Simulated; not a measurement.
Geometry relaxation of NaTiNF (part 1 of 3)

- system: NaTiNF (Pmmn, 8 atoms in the cell)
- method: DFT PBE+U+D3(BJ), scalar-relativistic, plane waves, PAW, Ueff = 4 eV on Ti d, spin-polarised

The structure derives from a Materials Project entry. It belongs to a series of runs on one base structure; here: 2 Na put on empty site 1 of 1 host cells, relaxed. Figures and captions count atoms from 1; the log counts them from 0 in places.

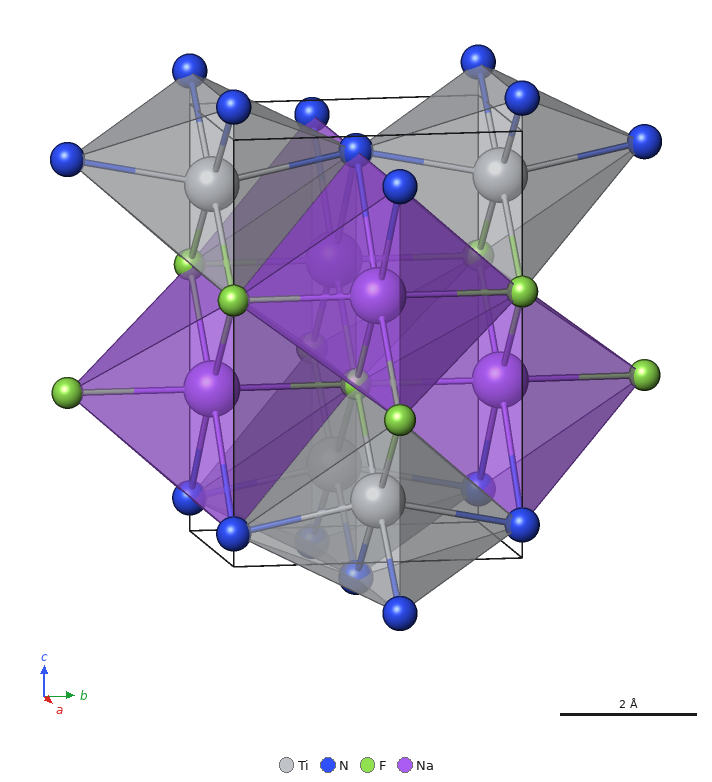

The input geometry (polyhedral view of the cell of the calculation, seen slightly off an axis; polyhedra are completed across the faces of the cell).

The input
```yaml
crystal:
  lattice:
    - [3.3967240479, 0.0, 0.0]
    - [0.0, 4.3371205329, 0.0]
    - [0.0, 0.0, 6.3797334779]
  atoms:
    - { symbol: Ti, position: [0.5, 0.0, 0.8548295085], spin: 0.85 }
    - { symbol: Ti, position: [0.0, 0.5, 0.1451704915], spin: 0.85 }
    - { symbol: "N", position: [0.5, 0.5, 0.9226880697] }
    - { symbol: "N", position: [0.0, 0.0, 0.0773119303] }
    - { symbol: F, position: [0.0, 0.0, 0.624112672] }
    - { symbol: F, position: [0.5, 0.5, 0.375887328] }
    - { symbol: Na, position: [0.0, 0.5, 0.625] }
    - { symbol: Na, position: [0.5, 0.0, 0.375] }
basis:
  ecutwfc: 420
kpoints:
  mp_grid: { grid: [6, 4, 4] }
hamiltonian:
  xc: pbe
  dispersion: d3bj
  hubbard: { sites: [{ species: Ti, l: d, u_eff: 4.0 }] }
scf:
  occupations: { method: gaussian, width: 0.1 }
output:
  forces: true
  stress: true
  eigenvalues: true
  populations: true
magnetization:
  spin_polarized: true
relax:
  adjacent_minimum: "off"
  f_tol: 0.0325
  max_steps: 70
  cell: { stress_tol: 0.24 }
```

Run as:
```bash
dft run input.yaml --threads 2 --pin off --max-ram 5120MiB --backend cpu --events-out ev --progress --plain --runs-dir out
```

Log
```
Ti: projections on atomic orbitals take those of the free atom [Ne] 3s2 3p6 3d2 4s2, of charge +0.00 (hamiltonian.pseudopotentials.projection_atoms); the dataset's partial waves leave at most 4.1e-7 of an orbital's norm unspanned inside its sphere
N: projections on atomic orbitals take those of the free atom [He] 2s2 2p3, of charge +0.00 (hamiltonian.pseudopotentials.projection_atoms); the dataset's partial waves leave at most 9.3e-9 of an orbital's norm unspanned inside its sphere
F: projections on atomic orbitals take those of the free atom [He] 2s2 2p5, of charge +0.00 (hamiltonian.pseudopotentials.projection_atoms); the dataset's partial waves leave at most 1.6e-8 of an orbital's norm unspanned inside its sphere
Na: projections on atomic orbitals take those of the free atom [He] 2s2 2p6 3s1, of charge +0.00 (hamiltonian.pseudopotentials.projection_atoms); the dataset's partial waves leave at most 1.8e-8 of an orbital's norm unspanned inside its sphere
Engine: dft, aarch64-unknown-linux-gnu
Pseudopotentials: kind: paw
Pseudopotential: Ti, paw, valence charge 12, recommended cutoff 420 eV (normal), Ti.paw
Pseudopotential: N, paw, valence charge 5, recommended cutoff 420 eV (normal), N.paw
Pseudopotential: F, paw, valence charge 7, recommended cutoff 420 eV (normal), F.paw
Pseudopotential: Na, paw, valence charge 9, recommended cutoff 420 eV (normal), Na.paw
Functional definition: PBE
  parameter kappa = 0.804
  parameter beta = 0.06672455060314922
  exchange = pbe_x(kappa = kappa, mu = beta*pi^2/3)
  correlation = pbe_c(beta = beta)
Crystal: 8 atoms, lattice volume = 93.986 Å³
Basis set: ecut = 420 eV, 1837 PW (Γ), exchange–correlation on 48×60×90 points (8 copies of the dense FFT grid, shifted against one another)
Bands: 42, of which v1, the nominal top of the filled ones, is band 33 counted from 1 (32 counted from 0)
Symmetry: 8 space group operations
Space group: Pmmn (ITA 59), of the structure as read, at distance tolerance 4.5e-5 Å
Magnetic group: BNS 59.405 (UNI 503), of the structure as read, at distance tolerance 4.5e-5 Å
k-points: 36 of 96
Non-local potential: Ti, projectors of the file, l = 0: 3, l = 1: 2, l = 2: 3, l = 3: 1
Non-local potential: N, projectors of the file, l = 0: 2, l = 1: 2, l = 2: 1
Non-local potential: F, projectors of the file, l = 0: 2, l = 1: 2, l = 2: 1
Non-local potential: Na, projectors of the file, l = 0: 3, l = 1: 2, l = 2: 1
PAW form: soft (Blöchl's): semilocal exchange-correlation on the pseudo side does not see the compensation charge
PAW one-centre angular grid: Ti, 590 points (default); XC on 64 Gauss nodes
PAW one-centre angular grid: N, 110 points (default); XC on 64 Gauss nodes
PAW one-centre angular grid: F, 110 points (default); XC on 64 Gauss nodes
PAW one-centre angular grid: Na, 110 points (default); XC on 64 Gauss nodes
Initial density: superposition of atomic densities (chi_scale 0.1, normalization cell, long waves kept (reshape's long-wave potential 0.39 eV rms))
Starting moments: Σ|m| = 1.7 μB on 2 of 8 sites
Initial wavefunctions: pseudopotential atomic-orbital guess
Functional: x = pbe(κ = 0.804, μ = 0.2195149727645171), c = pbe(β = 0.06672455060314922)
SCF iter   1: F=—  HF=-10380.067754 eV  |F-HF|=—  |Δ(HF+E_count)|=         —  Δρ=2.20e-1 (↑2.20e-1 ↓1.68e-1)  dr2=2.08e2  dr2_m=1.13e0  M=2.019 μB ∫|m|=3.831 μB  β_m=1.00  ethr=3.10e-3  ⟨swp⟩=5.8  Hψ=12307  notcnv=0
preconditioner: auto → Kerker (q_TF=auto, 2.572 Å⁻¹)  [metal: Δε(μ)=0.048 eV  Ē_g=8.173 eV  σ=0.100 eV  W_gap=0.26  n_scr=32 (ndim 8)  ℏωp=22.3 eV  f_vac=0.000  D(μ)=3.38/eV (n_scr^D=32)]
spin=Collinear: Kerker preconditioning applied to the charge; magnetization (m = ρ↑ − ρ↓) channel mixes plain (no charge-response kernel on spin).
SCF iter   2: F=—  HF=-10362.690603 eV  |F-HF|=—  |Δ(HF+E_count)|=    1.74e1  Δρ=5.56e-2 (↑5.56e-2 ↓4.40e-2)  dr2=1.60e1  dr2_m=4.81e-1  M=2.000 μB ∫|m|=2.409 μB  β_m=0.30  ethr=3.10e-3  ⟨swp⟩=4.0  Hψ=8062  notcnv=0  defer=185
SCF iter   3: F=—  HF=-10361.304943 eV  |F-HF|=—  |Δ(HF+E_count)|=    1.39e0  Δρ=3.54e-2 (↑3.54e-2 ↓3.11e-2)  dr2=8.96e0  dr2_m=2.45e-1  M=2.000 μB ∫|m|=2.524 μB  β_m=1.00  ethr=3.10e-3  ⟨swp⟩=3.2  Hψ=5508  notcnv=0  defer=160
SCF iter   4: F=—  HF=-10360.254034 eV  |F-HF|=—  |Δ(HF+E_count)|=    1.05e0  Δρ=2.56e-2 (↑2.56e-2 ↓1.83e-2)  dr2=4.31e0  dr2_m=4.31e-2  M=2.000 μB ∫|m|=2.687 μB  β_m=1.00  ethr=3.10e-3  ⟨swp⟩=2.6  Hψ=5825  notcnv=0  defer=160
SCF iter   5: F=—  HF=-10359.472624 eV  |F-HF|=—  |Δ(HF+E_count)|=   7.81e-1  Δρ=1.69e-2 (↑1.69e-2 ↓1.27e-2)  dr2=1.61e0  dr2_m=1.97e-2  M=2.000 μB ∫|m|=2.543 μB  β_m=0.30  ethr=3.10e-3  ⟨swp⟩=4.0  Hψ=6695  notcnv=0  defer=202
SCF iter   6: F=—  HF=-10359.540656 eV  |F-HF|=—  |Δ(HF+E_count)|=   6.80e-2  Δρ=1.17e-2 (↑1.08e-2 ↓1.17e-2)  dr2=6.35e-1  dr2_m=8.94e-3  M=2.000 μB ∫|m|=2.578 μB  β_m=0.30  ethr=2.43e-3  ⟨swp⟩=2.0  Hψ=4015  notcnv=0  defer=227
SCF iter   7: F=—  HF=-10359.623215 eV  |F-HF|=—  |Δ(HF+E_count)|=   8.26e-2  Δρ=5.90e-3 (↑5.37e-3 ↓5.90e-3)  dr2=1.33e-1  dr2_m=7.58e-3  M=2.000 μB ∫|m|=2.525 μB  β_m=0.30  ethr=9.62e-4  ⟨swp⟩=3.1  Hψ=5079  notcnv=0  defer=227
Mixer restart at iter 7: flushing history
spin-set hold released at iteration 7 (site moments contracting): the magnetisation degrees of freedom join the quasi-Newton model from the next iteration; the mixer history was flushed
SCF iter   8: F=—  HF=-10359.720249 eV  |F-HF|=—  |Δ(HF+E_count)|=         —  Δρ=4.28e-3 (↑4.28e-3 ↓4.22e-3)  dr2=9.95e-2  dr2_m=6.10e-3  M=2.000 μB ∫|m|=2.483 μB  β_m=0.30  ethr=2.01e-4  ⟨swp⟩=1.2  Hψ=3627  notcnv=0  defer=224
Mixer restart at iter 8: flushing history
SCF iter   9: F=—  HF=-10359.776254 eV  |F-HF|=—  |Δ(HF+E_count)|=   5.60e-2  Δρ=3.63e-3 (↑3.63e-3 ↓3.34e-3)  dr2=8.19e-2  dr2_m=4.60e-3  M=2.000 μB ∫|m|=2.452 μB  β_m=0.65  ethr=1.51e-4  ⟨swp⟩=1.0  Hψ=2793  notcnv=0  defer=224
Mixer restart at iter 9: flushing history
SCF iter  10: F=—  HF=-10364.194855 eV  |F-HF|=—  |Δ(HF+E_count)|=         —  Δρ=6.40e-2 (↑6.40e-2 ↓2.32e-3)  dr2=1.21e0  dr2_m=9.11e-1  M=2.000 μB ∫|m|=2.483 μB  β_m=1.00  ethr=1.24e-4  ⟨swp⟩=2.8  Hψ=4283  notcnv=0  defer=226
Mixer restart at iter 10: flushing history
SCF iter  11: F=—  HF=-10360.289669 eV  |F-HF|=—  |Δ(HF+E_count)|=    3.91e0  Δρ=8.71e-3 (↑8.71e-3 ↓3.88e-3)  dr2=7.76e-2  dr2_m=1.00e-2  M=2.000 μB ∫|m|=2.429 μB  β_m=0.65  ethr=7.58e-5  ⟨swp⟩=3.7  Hψ=6940  notcnv=0  defer=232
SCF iter  12: F=—  HF=-10360.304473 eV  |F-HF|=—  |Δ(HF+E_count)|=   1.48e-2  Δρ=4.13e-3 (↑4.13e-3 ↓2.19e-3)  dr2=2.43e-2  dr2_m=1.95e-3  M=2.000 μB ∫|m|=2.411 μB  β_m=0.82  ethr=7.58e-5  ⟨swp⟩=3.3  Hψ=5962  notcnv=0  defer=203
SCF iter  13: F=—  HF=-10360.313817 eV  |F-HF|=—  |Δ(HF+E_count)|=   9.34e-3  Δρ=1.83e-3 (↑1.83e-3 ↓1.36e-3)  dr2=7.55e-3  dr2_m=1.72e-4  M=2.000 μB ∫|m|=2.380 μB  β_m=0.76  ethr=3.68e-5  ⟨swp⟩=2.0  Hψ=4759  notcnv=0  defer=203
SCF iter  14: F=—  HF=-10360.313630 eV  |F-HF|=—  |Δ(HF+E_count)|=   1.87e-4  Δρ=5.41e-4 (↑5.41e-4 ↓4.90e-4)  dr2=7.12e-4  dr2_m=7.72e-5  M=2.000 μB ∫|m|=2.375 μB  β_m=0.88  ethr=1.14e-5  ⟨swp⟩=2.0  Hψ=3911  notcnv=0  defer=203
SCF iter  15: F=—  HF=-10360.314057 eV  |F-HF|=—  |Δ(HF+E_count)|=   4.27e-4  Δρ=3.79e-4 (↑3.79e-4 ↓2.26e-4)  dr2=2.84e-4  dr2_m=1.31e-5  M=2.000 μB ∫|m|=2.367 μB  β_m=0.84  ethr=1.08e-6  ⟨swp⟩=2.1  Hψ=4542  notcnv=0  defer=203
SCF iter  16: F=—  HF=-10360.314066 eV  |F-HF|=—  |Δ(HF+E_count)|=   9.59e-6  Δρ=1.04e-4 (↑1.04e-4 ↓9.88e-5)  dr2=3.67e-5  dr2_m=6.41e-7  M=2.000 μB ∫|m|=2.365 μB  β_m=0.87  ethr=4.30e-7  ⟨swp⟩=2.0  Hψ=4678  notcnv=0  defer=203
SCF iter  17: F=—  HF=-10360.314069 eV  |F-HF|=—  |Δ(HF+E_count)|=   3.14e-6  Δρ=3.08e-5 (↑3.08e-5 ↓2.90e-5)  dr2=8.17e-6  dr2_m=5.79e-8  M=2.000 μB ∫|m|=2.365 μB  β_m=0.94  ethr=5.56e-8  ⟨swp⟩=2.0  Hψ=3950  notcnv=0  defer=203
SCF iter  18: F=—  HF=-10360.314069 eV  |F-HF|=—  |Δ(HF+E_count)|=         —  Δρ=1.15e-5 (↑1.15e-5 ↓1.15e-5)  dr2=2.08e-6  dr2_m=4.05e-9  M=2.000 μB ∫|m|=2.365 μB  β_m=1.00  ethr=1.24e-8  ⟨swp⟩=2.4  Hψ=4259  notcnv=0  defer=203
Mixer restart at iter 18: flushing history
SCF iter  19: F=—  HF=-10358.478524 eV  |F-HF|=—  |Δ(HF+E_count)|=         —  Δρ=1.75e-2 (↑1.75e-2 ↓6.25e-5)  dr2=1.57e-1  dr2_m=6.56e-2  M=1.993 μB ∫|m|=2.618 μB  ethr=7.58e-5  ⟨swp⟩=2.3  Hψ=4016  notcnv=0  defer=209
Mixer restart at iter 19: flushing history
SCF iter  20: F=—  HF=-10360.314069 eV  |F-HF|=—  |Δ(HF+E_count)|=         —  Δρ=1.42e-5 (↑1.42e-5 ↓1.29e-5)  dr2=2.29e-6  dr2_m=5.44e-9  M=2.000 μB ∫|m|=2.365 μB  β_m=0.94  ethr=3.16e-9  ⟨swp⟩=4.3  Hψ=6988  notcnv=0  defer=86
SCF iter  21: F=—  HF=-10360.314069 eV  |F-HF|=—  |Δ(HF+E_count)|=   1.87e-7  Δρ=1.28e-5 (↑1.28e-5 ↓1.12e-5)  dr2=1.17e-6  dr2_m=1.54e-9  M=2.000 μB ∫|m|=2.365 μB  β_m=0.93  ethr=3.16e-9  ⟨swp⟩=1.9  Hψ=4400  notcnv=0  defer=86
SCF iter  22: F=—  HF=-10360.314069 eV  |F-HF|=—  |Δ(HF+E_count)|=   1.21e-7  Δρ=1.06e-5 (↑1.06e-5 ↓9.10e-6)  dr2=9.56e-7  dr2_m=1.81e-9  M=2.000 μB ∫|m|=2.365 μB  β_m=0.84  ethr=1.77e-9  ⟨swp⟩=2.0  Hψ=3883  notcnv=0  defer=86
SCF iter  23: F=-10360.314069 eV  HF=-10360.314069 eV  |F-HF|=2.57e-8  |Δ(HF+E_count)|=   2.17e-7  Δρ=2.67e-6 (↑2.49e-6 ↓2.67e-6)  dr2=4.09e-8  dr2_m=1.74e-10  M=2.000 μB ∫|m|=2.365 μB  ethr=1.52e-10  ⟨swp⟩=7.2  Hψ=11095  notcnv=0
SCF 1 converged in 23 iterations: F = -10360.314069 eV  dr2 = 4.09e-8
  greatest PAW one-centre occupation: 0.999 electrons in one spin orbital (limit 2), on the Na atom at site 7 (counted from 0), in its partial waves of l = 0
relax step   1: F+E_penalty+E_count = -10360.31406869 eV  Δ(F+E_penalty+E_count) = +0.000e0 eV  max|allowed force component| = 4.680e0 eV/Å  Δτ_max = 0.0000 Å  P = -5.241 GPa  Ω = 93.986 Å³  (23 SCF iters, dr2 threshold 1.00e-7 eV, accepted)
Crystal: 8 atoms, lattice volume = 92.423 Å³
Basis set: ecut = 420 eV, 1789 PW (Γ), exchange–correlation on 48×60×90 points (8 copies of the dense FFT grid, shifted against one another)
Initial density: handed on by an earlier stage of this run
Starting moments: Σ|m| = 1.7 μB on 2 of 8 sites; this step starts from the density that it was given
Initial wavefunctions: those handed on with the density
iter 1 solved again at ethr=8.04e-4 eV; its pass at ethr=3.10e-3 eV (dr2=5.31e-1 eV) is discarded
```

The PBE+U+D3(BJ) cell relaxation behind this (8 atoms in its input) took 1.8 min (wall time) on 2 threads of Arm Neoverse V1, with a peak memory of 0.65 GiB. The machine was shared with other jobs. The program was a development build.
